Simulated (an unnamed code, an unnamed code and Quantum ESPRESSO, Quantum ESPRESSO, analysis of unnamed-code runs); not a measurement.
# N_i in AlN (P6_3mc): one cell, two programs (unnamed code and Quantum ESPRESSO)

How far apart do two plane-wave programs put the levels and formation energies of N_i in AlN (P6_3mc)? Both take a cell of 72 host atoms with 1 N put in.

Calculated with the unnamed code and Quantum ESPRESSO; two programs on one cell.

**1. The starting structure**

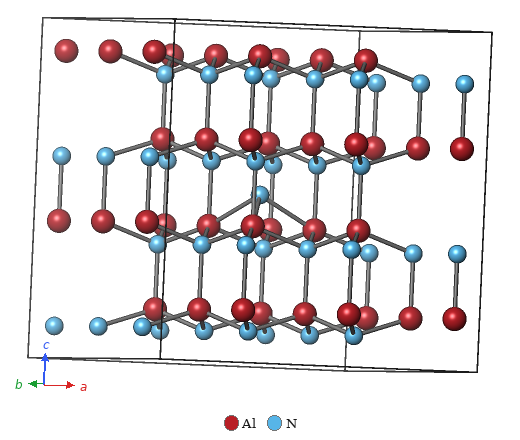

Start, viewed slightly off an axis; aluminium red, nitrogen blue. Bonds to atoms that aren't drawn are left out.

The cell holds 73 atoms: 36 Al and 37 N. Cell: a = 9.345 Å, b = 9.345 Å, c = 9.978 Å, α = 90.0°, β = 90.0°, γ = 120.0°. It derives from AlN (space group P6_3mc). Nearest the centre at fractional (0.667, 0.667, 0.345): N73 at 0.00 Å, Al65 at 2.03 Å, N67 at 2.03 Å, Al41 at 2.03 Å, N43 at 2.03 Å, Al33 at 2.04 Å, N35 at 2.04 Å, N68 at 2.37 Å.

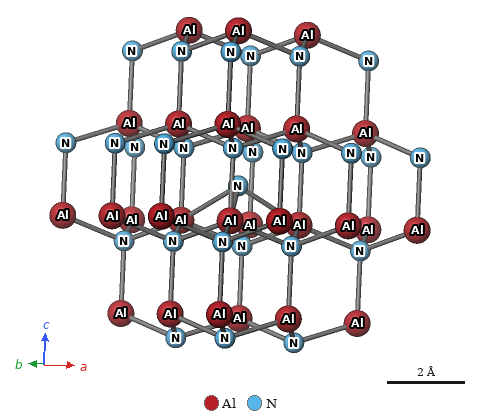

The atoms within 5 Å of the centre.

As a file:

```xyz
73
Lattice="9.3450 0.0000 0.0000 -4.6725 8.0930 0.0000 0.0000 0.0000 9.9778" Properties=species:S:1:pos:R:3 pbc="T T T"
Al    1.5575    0.8992    2.4901
Al    0.0000    1.7984    4.9845
N     1.5575    0.8992    4.3946
N     0.0000    1.7984    1.9002
Al    1.5575    0.8992    7.4790
Al    0.0000    1.7984    9.9734
N     1.5575    0.8992    9.3835
N     0.0000    1.7984    6.8891
Al    0.0000    3.5969    2.4901
Al   -1.5575    4.4961    4.9845
N     0.0000    3.5969    4.3946
N    -1.5575    4.4961    1.9002
Al    0.0000    3.5969    7.4790
Al   -1.5575    4.4961    9.9734
N     0.0000    3.5969    9.3835
N    -1.5575    4.4961    6.8891
Al   -1.5575    6.2945    2.4901
Al   -3.1150    7.1938    4.9845
N    -1.5575    6.2945    4.3946
N    -3.1150    7.1938    1.9002
Al   -1.5575    6.2945    7.4790
Al   -3.1150    7.1938    9.9734
N    -1.5575    6.2945    9.3835
N    -3.1150    7.1938    6.8891
Al    4.6725    0.8992    2.4901
Al    3.1150    1.7984    4.9845
N     4.6725    0.8992    4.3946
N     3.1150    1.7984    1.9002
Al    4.6725    0.8992    7.4790
Al    3.1150    1.7984    9.9734
N     4.6725    0.8992    9.3835
N     3.1150    1.7984    6.8891
Al    3.1150    3.5969    2.4901
Al    1.5575    4.4961    4.9845
N     3.1150    3.5969    4.3946
N     1.5575    4.4961    1.9002
Al    3.1150    3.5969    7.4790
Al    1.5575    4.4961    9.9734
N     3.1150    3.5969    9.3835
N     1.5575    4.4961    6.8891
Al    1.5575    6.2945    2.4901
Al    0.0000    7.1938    4.9845
N     1.5575    6.2945    4.3946
N     0.0000    7.1938    1.9002
Al    1.5575    6.2945    7.4790
Al    0.0000    7.1938    9.9734
N     1.5575    6.2945    9.3835
N     0.0000    7.1938    6.8891
Al    7.7875    0.8992    2.4901
Al    6.2300    1.7984    4.9845
N     7.7875    0.8992    4.3946
N     6.2300    1.7984    1.9002
Al    7.7875    0.8992    7.4790
Al    6.2300    1.7984    9.9734
N     7.7875    0.8992    9.3835
N     6.2300    1.7984    6.8891
Al    6.2300    3.5969    2.4901
Al    4.6725    4.4961    4.9845
N     6.2300    3.5969    4.3946
N     4.6725    4.4961    1.9002
Al    6.2300    3.5969    7.4790
Al    4.6725    4.4961    9.9734
N     6.2300    3.5969    9.3835
N     4.6725    4.4961    6.8891
Al    4.6725    6.2945    2.4901
Al    3.1150    7.1938    4.9845
N     4.6725    6.2945    4.3946
N     3.1150    7.1938    1.9002
Al    4.6725    6.2945    7.4790
Al    3.1150    7.1938    9.9734
N     4.6725    6.2945    9.3835
N     3.1150    7.1938    6.8891
N     3.1150    5.3953    3.4424
```

The host's dielectric constants go in as inputs: (4.51, 4.51, 4.73) along x, y and z for the electrons alone, (8.19, 8.19, 9.69) along x, y and z with the ions, from a response run on this crystal (DFPT, PBEsol, ph.x of Quantum ESPRESSO) at that run's own cell.

The cell's shortest repeat is 9.3 Å.

**2. The unnamed code: the charge states**

Each charge needs its own total energy at its own relaxed structure. The first state starts from small random displacements of the atoms near the defect, and the others from the structure of a charge already relaxed. A uniform background keeps charged cells neutral.

Method: plane-wave PAW DFT, PBEsol. One state in full; the table below says how the others differ.

The input, input.yaml:

```yaml
crystal:
  lattice:
    - [9.3449670082, 8.62e-08, 0.0]
    - [-4.6724835787, 8.0929787835, 0.0]
    - [0.0, 0.0, 9.9778324024]
  atoms:
    - { symbol: Al, position: [0.2222222222, 0.1111111111, 0.249560765] }
    - { symbol: Al, position: [0.1111111111, 0.2222222222, 0.499560765] }
    - { symbol: "N", position: [0.2222222222, 0.1111111111, 0.440439235] }
    - { symbol: "N", position: [0.1111111111, 0.2222222222, 0.190439235] }
    - { symbol: Al, position: [0.2222222222, 0.1111111111, 0.749560765] }
    - { symbol: Al, position: [0.1111111111, 0.2222222222, 0.999560765] }
    - { symbol: "N", position: [0.2222222222, 0.1111111111, 0.940439235] }
    - { symbol: "N", position: [0.1111111111, 0.2222222222, 0.690439235] }
    - { symbol: Al, position: [0.2222222222, 0.4444444444, 0.249560765] }
    - { symbol: Al, position: [0.1111111111, 0.5555555556, 0.499560765] }
    - { symbol: "N", position: [0.2222222222, 0.4444444444, 0.440439235] }
    - { symbol: "N", position: [0.1111111111, 0.5555555556, 0.190439235] }
    - { symbol: Al, position: [0.2222222222, 0.4444444444, 0.749560765] }
    - { symbol: Al, position: [0.1111111111, 0.5555555556, 0.999560765] }
    - { symbol: "N", position: [0.2222222222, 0.4444444444, 0.940439235] }
    - { symbol: "N", position: [0.1111111111, 0.5555555556, 0.690439235] }
    - { symbol: Al, position: [0.2222222222, 0.7777777778, 0.249560765] }
    - { symbol: Al, position: [0.1111111111, 0.8888888889, 0.499560765] }
    - { symbol: "N", position: [0.2222222222, 0.7777777778, 0.440439235] }
    - { symbol: "N", position: [0.1111111111, 0.8888888889, 0.190439235] }
    - { symbol: Al, position: [0.2222222222, 0.7777777778, 0.749560765] }
    - { symbol: Al, position: [0.1111111111, 0.8888888889, 0.999560765] }
    - { symbol: "N", position: [0.2222222222, 0.7777777778, 0.940439235] }
    - { symbol: "N", position: [0.1111111111, 0.8888888889, 0.690439235] }
    - { symbol: Al, position: [0.5555555556, 0.1111111111, 0.249560765] }
    - { symbol: Al, position: [0.4444444444, 0.2222222222, 0.499560765] }
    - { symbol: "N", position: [0.5555555556, 0.1111111111, 0.440439235] }
    - { symbol: "N", position: [0.4444444444, 0.2222222222, 0.190439235] }
    - { symbol: Al, position: [0.5555555556, 0.1111111111, 0.749560765] }
    - { symbol: Al, position: [0.4444444444, 0.2222222222, 0.999560765] }
    - { symbol: "N", position: [0.5555555556, 0.1111111111, 0.940439235] }
    - { symbol: "N", position: [0.4444444444, 0.2222222222, 0.690439235] }
    - { symbol: Al, position: [0.5545586339, 0.4488915521, 0.2512936856] }
    - { symbol: Al, position: [0.4405422878, 0.5568067999, 0.5020302962] }
    - { symbol: "N", position: [0.5557118118, 0.4456453796, 0.4355413475] }
    - { symbol: "N", position: [0.4406759677, 0.557588244, 0.1889191596] }
    - { symbol: Al, position: [0.5555555556, 0.4444444444, 0.749560765] }
    - { symbol: Al, position: [0.4444444444, 0.5555555556, 0.999560765] }
    - { symbol: "N", position: [0.5555555556, 0.4444444444, 0.940439235] }
    - { symbol: "N", position: [0.4444444444, 0.5555555556, 0.690439235] }
    - { symbol: Al, position: [0.5595894264, 0.7757507197, 0.2498078484] }
    - { symbol: Al, position: [0.4444444444, 0.8888888889, 0.499560765] }
    - { symbol: "N", position: [0.5571548717, 0.7755134652, 0.4443371444] }
    - { symbol: "N", position: [0.4444444444, 0.8888888889, 0.190439235] }
    - { symbol: Al, position: [0.5555555556, 0.7777777778, 0.749560765] }
    - { symbol: Al, position: [0.4444444444, 0.8888888889, 0.999560765] }
    - { symbol: "N", position: [0.5555555556, 0.7777777778, 0.940439235] }
    - { symbol: "N", position: [0.4444444444, 0.8888888889, 0.690439235] }
    - { symbol: Al, position: [0.8888888889, 0.1111111111, 0.249560765] }
    - { symbol: Al, position: [0.7777777778, 0.2222222222, 0.499560765] }
    - { symbol: "N", position: [0.8888888889, 0.1111111111, 0.440439235] }
    - { symbol: "N", position: [0.7777777778, 0.2222222222, 0.190439235] }
    - { symbol: Al, position: [0.8888888889, 0.1111111111, 0.749560765] }
    - { symbol: Al, position: [0.7777777778, 0.2222222222, 0.999560765] }
    - { symbol: "N", position: [0.8888888889, 0.1111111111, 0.940439235] }
    - { symbol: "N", position: [0.7777777778, 0.2222222222, 0.690439235] }
    - { symbol: Al, position: [0.8888888889, 0.4444444444, 0.249560765] }
    - { symbol: Al, position: [0.773105781, 0.5558090842, 0.4973540966] }
    - { symbol: "N", position: [0.8888888889, 0.4444444444, 0.440439235] }
    - { symbol: "N", position: [0.7787326546, 0.5580991322, 0.1949962948] }
    - { symbol: Al, position: [0.8888888889, 0.4444444444, 0.749560765] }
    - { symbol: Al, position: [0.7777777778, 0.5555555556, 0.999560765] }
    - { symbol: "N", position: [0.8888888889, 0.4444444444, 0.940439235] }
    - { symbol: "N", position: [0.7777777778, 0.5555555556, 0.690439235] }
    - { symbol: Al, position: [0.8924972978, 0.7837372883, 0.2483777364] }
    - { symbol: Al, position: [0.7783554815, 0.8933374811, 0.4964440983] }
    - { symbol: "N", position: [0.8921229646, 0.7834233838, 0.4424378413] }
    - { symbol: "N", position: [0.7823629019, 0.8904745775, 0.1871464953] }
    - { symbol: Al, position: [0.8888888889, 0.7777777778, 0.749560765] }
    - { symbol: Al, position: [0.7777777778, 0.8888888889, 0.999560765] }
    - { symbol: "N", position: [0.8888888889, 0.7777777778, 0.940439235] }
    - { symbol: "N", position: [0.7777777778, 0.8888888889, 0.690439235] }
    - { symbol: "N", position: [0.6647885158, 0.6638602252, 0.3494418999] }
total_charge: -3
basis:
  ecutwfc: 420
  xc_grid: 2
hamiltonian:
  xc: pbesol
  pseudopotentials: { kind: paw, paw: { folder: soft_1 }, xc_functional: pbe }
kpoints:
  mp_grid: { grid: [1, 1, 1], shift: [0.25, 0.25, 0.25] }
scf:
  occupations: { method: fixed }
  max_iter: 100
output:
  forces: true
  eigenvalues: unsolved
  write_density: true
  write_potential: true
  volumetric_format: npy
relax:
  f_tol: 0.02
  max_steps: 70
```

Command:

```
$ dft run input.yaml --threads 8 --pin off --max-ram 16015MiB --backend cpu --events-out ev --progress --plain --runs-dir out
```

Numbers of over 12 decimals in the logs are rounded to 6 here.

The program printed:

```text
[... repeated set-up lines and file paths are left out, and long positions are rounded to six places ...]
settings of this run that can trade accuracy for cost: output.eigenvalues: unsolved. Do not mix this run's numbers with those of runs without the same settings; the input reference describes each key
The last accepted step is kept in <dir> (removed where the run ends without a failure and the disk answers)
Engine: dft, aarch64-unknown-linux-gnu
Pseudopotentials: kind: paw
Pseudopotential: Al, paw, valence charge 3, recommended cutoff 420 eV (normal), soft_1/Al.paw
Pseudopotential: N, paw, valence charge 5, recommended cutoff 420 eV (normal), soft_1/N.paw
Functional definition: PBEsol
  exchange = pbesol_x
  correlation = pbesol_c
Crystal: 73 atoms, lattice volume = 754.610 Å³
Basis set: ecut = 420 eV, 14781 PW (Γ), exchange–correlation on 128×128×144 points (8 copies of the dense FFT grid, shifted against one another)
[...]
atoms:
    - { symbol: Al, position: [0.223100, 0.110530, 0.250183] }
    - { symbol: Al, position: [0.111939, 0.221795, 0.495943] }
    [... 30 atoms left out ...]
    - { symbol: Al, position: [0.564698, 0.462930, 0.263208] }
    [... 1 atom left out ...]
    - { symbol: N, position: [0.539155, 0.411523, 0.457959] }
    [... 5 atoms left out ...]
    - { symbol: Al, position: [0.564575, 0.769254, 0.262822] }
    [... 1 atom left out ...]
    - { symbol: N, position: [0.538842, 0.795176, 0.457085] }
    [... 14 atoms left out ...]
    - { symbol: Al, position: [0.767849, 0.565587, 0.486985] }
    [... 1 atom left out ...]
    - { symbol: N, position: [0.782783, 0.550660, 0.179383] }
    [... 4 atoms left out ...]
    - { symbol: Al, position: [0.870805, 0.768906, 0.263173] }
    - { symbol: Al, position: [0.767485, 0.868504, 0.486574] }
    - { symbol: N, position: [0.922075, 0.794111, 0.458130] }
    [... 5 atoms left out ...]
    - { symbol: N, position: [0.666455, 0.667344, 0.359786] }
settings of this run that can trade accuracy for cost: output.eigenvalues: unsolved. Do not mix this run's numbers with those of runs without the same settings; the input reference describes each key
[key lines of the parts left out:]
SCF converged after 5 iterations
Free energy (F): -32959.941932 eV
Fermi energy:    8.877664 eV
```

It took 29 s on 8 threads of Arm Neoverse V2, shared host; peak memory 1.1 GiB; 3.5 min of CPU time.

The runs, on 8 threads of Arm Neoverse V2, shared host:

| charge | moment held (μB) | k-points | occupations | outcome | force calls | largest force component (eV/Å) | time |
| --- | --- | --- | --- | --- | --- | --- | --- |
| −3 | no spin | one point at (¼, ¼, ¼) | fixed | converged | 8 | 0.0082 | 29 s |
| −1 | no spin | one point at (¼, ¼, ¼) | fixed | not converged | - | - | 23 s |
| −1 | no spin | one point at (¼, ¼, ¼) | 0.01 eV wide | converged | 16 | 0.019 | 61 s |
| +1 | no spin | one point at (¼, ¼, ¼) | fixed | not converged | - | - | 23 s |
| +1 | no spin | one point at (¼, ¼, ¼) | 0.01 eV wide | converged | 10 | 0.016 | 38 s |
| −3 | 2 | one point at (¼, ¼, ¼) | fixed | converged | 9 | 0.016 | 77 s |
| −2 | 1 | one point at (¼, ¼, ¼) | fixed | converged | 10 | 0.0081 | 76 s |
| 0 | 1 | one point at (¼, ¼, ¼) | fixed | converged | 7 | 0.019 | 54 s |

(Part 1 of 2 ends here.)

[Logs are printed without paths, hosts, clocks, repeated set-up lines and the standing remarks that a program may print on its own settings, such as how far it seeks lower states.]

[Hosts, paths, dates, database ids (printed as entryN), source tags and the programs' standing remarks are cut or masked in the printed files.]

[Where a table of states has a column of steps, it counts the stored structures, which are thinned; the runs took as many ionic steps or more.]

[For some hosts the program warned that the k-mesh of the response run may be too coarse for force constants and the static dielectric constant; such warnings are not shown here.]

[This study's Quantum ESPRESSO runs used version 7.5.]
